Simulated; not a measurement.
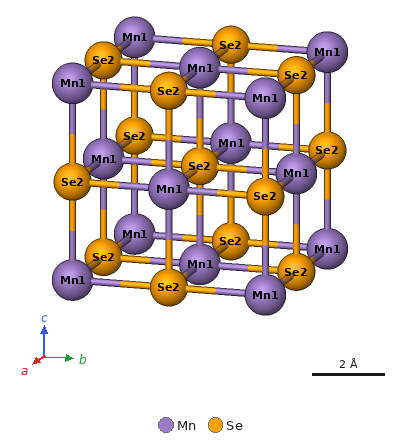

**Figure 1.** The input geometry (ball-and-stick view of the cell 4 times as large as that of the calculation, set on its symmetry axes, seen slightly off an axis; atoms are numbered from 1 in the order of the input). Near neighbours in the crystal (not all of them lie inside the picture): Mn has 6 Se at 2.82 Å; Se has 6 Mn at 2.82 Å.

## Run report: MnSe, single-point calculation

The run: single-point calculation of MnSe (2 atoms in the cell). Method and program: DFT, PBE, all-electron LAPW, scalar-relativistic, no spin polarisation.

The structure derives from an entry of the Crystallography Open Database. Its volume is 1.12 times that of the source entry. It belongs to a series of runs on one base structure; here: volume scaled by 1.12, no spin polarisation, LAPW. Figures and captions count atoms from 1; the log counts them from 0 in places.

The input:
```yaml
crystal:
  lattice:
    - [0.0, 2.8247167914, 2.8247167914]
    - [2.8247167914, 0.0, 2.8247167914]
    - [2.8247167914, 2.8247167914, 0.0]
  atoms:
    - { symbol: Mn, position: [0.0, 0.0, 0.0] }
    - { symbol: Se, position: [0.5, 0.5, 0.5] }
kpoints:
  mp_grid: { grid: [11, 11, 11] }
scf:
  occupations: { method: fermi_dirac, width: 0.03 }
hamiltonian:
  xc: pbe
  pseudopotentials: { kind: all_electron, lapw: { basis_error: 0.0005 } }
output:
  forces: true
  stress: true
  eigenvalues: false
```

Launched with:
```bash
dft run input.yaml --threads 1 --pin off --max-ram 3072MiB --backend cpu --events-out ev --progress --plain --runs-dir out
```

Output:
```
settings of this run that can trade accuracy for cost: output.eigenvalues: false. Do not mix this run's numbers with those of runs without the same settings; the input reference describes each key
LAPW: plane waves up to 7.791 Å⁻¹, error target 5.0e-4 eV per atom; small_component_spin mean_spin; Mn in spheres of 1.442 Å, 15 of its electrons in bands, Dirac shells []; Se in spheres of 1.383 Å, 24 of its electrons in bands, Dirac shells [] (how accurate: hamiltonian.pseudopotentials.lapw.basis_error, Limitations)
Engine: dft, aarch64-unknown-linux-gnu
Pseudopotentials: kind: all_electron
Pseudopotential: Mn, LAPW, valence charge 15, lapw/all_electron/scalar/gaussian/Mn, Koelling and Harmon's equation, gaussian nucleus
Pseudopotential: Se, LAPW, valence charge 24, lapw/all_electron/scalar/gaussian/Se, Koelling and Harmon's equation, gaussian nucleus
Functional definition: PBE
  parameter kappa = 0.804
  parameter beta = 0.06672455060314922
  exchange = pbe_x(kappa = kappa, mu = beta*pi^2/3)
  correlation = pbe_c(beta = beta)
Crystal: 2 atoms, lattice volume = 45.077 Å³
Basis set: ecut = 231.29165828639753 eV, 339 PW (Γ), exchange–correlation at level 2
Bands: 24, of which v1, the nominal top of the filled ones, is band 20 counted from 1 (19 counted from 0)
Symmetry: 48 space group operations
Space group: Fm-3m (ITA 225), of the structure as read, at distance tolerance 3.6e-5 Å
k-points: 56 of 1331
Non-local potential: Mn, projectors of the file, none
Non-local potential: Se, projectors of the file, none
Initial density: superposition of atomic densities (chi_scale 0.1, normalization cell, long waves kept (reshape's long-wave potential 0.00 eV rms))
Initial wavefunctions: plane waves of lowest kinetic energy (no species holds an atomic orbital)
Functional: x = pbe(κ = 0.804, μ = 0.2195149727645171), c = pbe(β = 0.06672455060314922)
iter 1 solved again at ethr=2.22e-3 eV; its pass at ethr=1.00e-1 eV (dr2=8.66e-1 eV) is discarded
SCF iter   1: F=—  HF=-97652.004213 eV  |F-HF|=—  |Δ(HF+E_count)|=         —  Δρ=3.11e-2  dr2=8.64e-1  ethr=2.22e-3  ⟨swp⟩=2.0  Hψ=8618  notcnv=0
preconditioner: auto → Kerker (q_TF=auto, 2.663 Å⁻¹)  [metal: Δε(μ)=0.002 eV  Ē_g=5.950 eV  σ=0.030 eV  W_gap=0.01  n_scr=14 (ndim 8)  ℏωp=19.9 eV  f_vac=0.005  D(μ)=14.28/eV (n_scr^D=330)]
SCF iter   2: F=—  HF=-97654.441401 eV  |F-HF|=—  |Δ(HF+E_count)|=    2.44e0  Δρ=6.37e-2  dr2=3.52e0  ethr=2.22e-3  ⟨swp⟩=3.0  Hψ=4587  notcnv=0  recentre
iter 3 solved again at ethr=1.34e-4 eV; its pass at ethr=2.22e-3 eV (dr2=5.24e-2 eV) is discarded
SCF iter   3: F=—  HF=-97651.621006 eV  |F-HF|=—  |Δ(HF+E_count)|=    2.82e0  Δρ=8.23e-3  dr2=5.23e-2  ethr=1.34e-4  ⟨swp⟩=2.0  Hψ=7140  notcnv=0
SCF iter   4: F=—  HF=-97651.617874 eV  |F-HF|=—  |Δ(HF+E_count)|=         —  Δρ=3.01e-3  dr2=6.69e-3  ethr=1.34e-4  ⟨swp⟩=2.0  Hψ=4048  notcnv=0
the basis was enlarged: its passes take 511.1 KiB over the memory plan, 1 of 1 planned eigensolver slots
SCF iter   5: F=—  HF=-97651.621994 eV  |F-HF|=—  |Δ(HF+E_count)|=   4.12e-3  Δρ=2.91e-3  dr2=6.23e-3  ethr=1.72e-5  ⟨swp⟩=2.3  Hψ=4147  notcnv=0
SCF iter   6: F=—  HF=-97651.620469 eV  |F-HF|=—  |Δ(HF+E_count)|=   1.53e-3  Δρ=9.93e-4  dr2=6.98e-4  ethr=1.60e-5  ⟨swp⟩=2.0  Hψ=4028  notcnv=0
SCF iter   7: F=—  HF=-97651.619980 eV  |F-HF|=—  |Δ(HF+E_count)|=   4.89e-4  Δρ=1.05e-3  dr2=1.02e-3  ethr=1.79e-6  ⟨swp⟩=2.3  Hψ=4048  notcnv=0
SCF iter   8: F=—  HF=-97651.619941 eV  |F-HF|=—  |Δ(HF+E_count)|=   3.89e-5  Δρ=6.54e-4  dr2=3.97e-4  ethr=1.79e-6  ⟨swp⟩=2.0  Hψ=4025  notcnv=0
SCF iter   9: F=—  HF=-97651.619876 eV  |F-HF|=—  |Δ(HF+E_count)|=   6.56e-5  Δρ=3.01e-4  dr2=8.35e-5  ethr=1.02e-6  ⟨swp⟩=2.0  Hψ=4025  notcnv=0
SCF iter  10: F=—  HF=-97651.619850 eV  |F-HF|=—  |Δ(HF+E_count)|=   2.60e-5  Δρ=3.37e-5  dr2=1.08e-6  ethr=2.14e-7  ⟨swp⟩=2.0  Hψ=4025  notcnv=0
SCF iter  11: F=-97651.619849 eV  HF=-97651.619849 eV  |F-HF|=6.61e-8  |Δ(HF+E_count)|=   2.54e-7  Δρ=7.19e-6  dr2=4.82e-8  ethr=2.76e-9  ⟨swp⟩=2.0  Hψ=4025  notcnv=0
SCF 1 converged in 11 iterations: F = -97651.619849 eV  dr2 = 4.82e-8
```

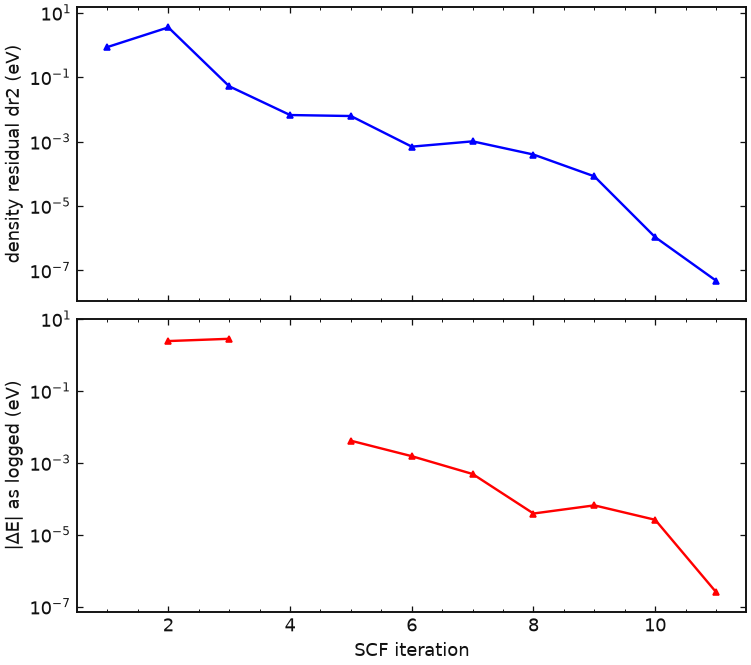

**Figure 2.** Convergence of the self-consistent field: density residual dr2 and size of the energy change against the SCF iteration. The residual comes down, with one marked jump up, by a factor of about 4, at step 2.

```
SCF converged after 11 iterations
Free energy (F): -97651.619849 eV
Harris-Foulkes:  -97651.619849 eV  (|F-HF|=6.61e-8)
Internal energy: -97651.575856 eV  (E = F + TS)
E sigma→0 (E₀):  -97651.597853 eV
Entropy (-TS):   -0.043993 eV (-21.997 meV/atom)
Fermi energy:    9.270269 eV
--- Per-component energies (eV) ---
  E_band       = -1913.371149
  E_kinetic    = 99602.130459
  E_xc         = -3814.539404
  E_electrostatic = -193439.166911  (all electrons and nuclei)
  E_smearing   = -0.043993  (= −TS)
  E_closure    = 0.000000  (closes the sum)
  E_atoms      = -97640.908328  (free atoms, spherical and without spin; not in F)
  Σ components = -97651.619849   (vs F -97651.619849, Δ=0.00e0)
  Basis errors (estimates in eV, not in F): energy 1.9e-4 per atom: plane waves 1.7e-4 (9.3e-5 summed), levels above the bands 9.4e-74, relativity 1.0e-8, radial functions 2.1e-5, core shells 1.1e-10; eigenvalues (radial functions only) 7.3e-7; not estimated: angular momenta, meshes, grids; target (lapw.basis_error) 5.0e-4; muffin-tin radii Mn 1.442 Å, Se 1.383 Å
--- Forces (eV/Å), atoms counted from 1 ---
  atom   1  Mn     0.00000000    -0.00000000    -0.00000000
  atom   2  Se    -0.00000000    -0.00000000     0.00000000
  max |Σ_I F_I| component: 4.11e-31 eV/Å
--- Stress (GPa, compression-positive) ---
      -19.557708       0.000000       0.000000
        0.000000     -19.557708       0.000000
        0.000000       0.000000     -19.557708
  P = ⅓ Tr σ = -19.5577 GPa (-195.577 kbar)
settings of this run that can trade accuracy for cost: output.eigenvalues: false. Do not mix this run's numbers with those of runs without the same settings; the input reference describes each key
```

Results in brief:

```json
{"quantity": "outcome", "value": "converged"}
{"quantity": "space group (tolerance 0.01 Å)", "value": "Fm-3m (225)"}
{"quantity": "electrons in bands (core shells apart)", "value": "39"}
{"quantity": "free energy", "value": "−97651.6198 eV"}
{"quantity": "Fermi energy", "value": "9.270 eV"}
{"quantity": "pressure", "value": "−19.56 GPa"}
{"quantity": "largest force (length of the vector)", "value": "under 0.001 eV/Å"}
{"quantity": "hardware", "value": "1 thread of Arm Neoverse V1, 24 GiB of memory available, shared host"}
{"quantity": "wall time", "value": "15 s"}
{"quantity": "peak memory", "value": "0.36 GiB"}
```

The run has no spin polarisation, so a magnetic state may lie lower. The cell is under a tension of 19.6 GPa at this level, so it is not at its equilibrium volume.
